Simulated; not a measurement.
```
Na C O
1.0
     7.26651    0.00000    0.00000
    -2.42217    6.85093    0.00000
     0.00000    0.00000   20.96654
Na C O
8 1 1
Direct
  0.25000 0.25000 0.19078
  0.25000 0.75000 0.19078
  0.75000 0.25000 0.19078
  0.75000 0.75000 0.19078
  0.00000 0.00000 0.33227
  0.00000 0.50000 0.33227
  0.50000 0.00000 0.33227
  0.50000 0.50000 0.33227
  0.08822 0.83333 0.47535
  0.24511 0.83333 0.47535
```

Not relaxed (largest force 0.4 eV/Å).

All numbers below come from DFT PBE, scalar-relativistic, plane waves, PAW.

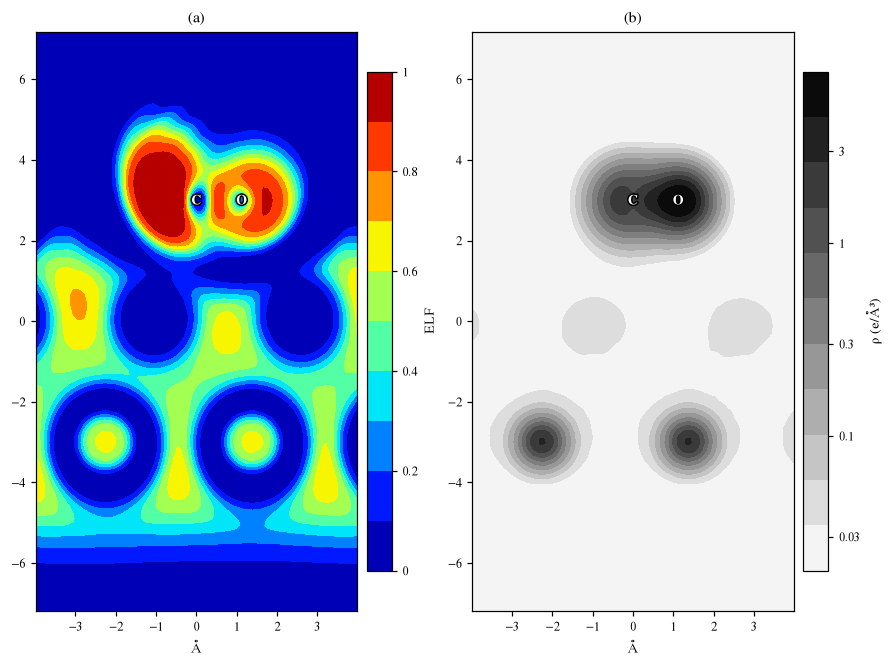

Na8CO (slab). (a) electron localisation function; (b) valence pseudo-density on the (010) plane of the calculation cell, a cut from vacuum to vacuum.

Q: What does the map show?

A:
- The section cuts through C and O sites.
- Atoms just off the plane (Na, 0.6 Å away) can leave unmarked features too.
- C–O (1.14 Å): ρ is about 4.1 e/Å³ halfway; the ELF peaks at about 0.85 between the atoms.
- The density dies away to nearly zero in the vacuum.
- The ELF also peaks beside O, away from the bonds: lone-pair regions.

Q: Metal or insulator at this level of theory?

A: It is metallic or semimetallic at this level of theory: no gap opens.

The PBE single point behind this (10 atoms in its input) took 15 s of wall time on 4 threads of Arm Neoverse V1, with a peak memory of 1.6 GiB. The command was `dft run input.yaml --threads 4 --pin off --max-ram 12288MiB --backend cpu --events-out ev --progress --plain --runs-dir out`. The host was shared, and the program was a development build.
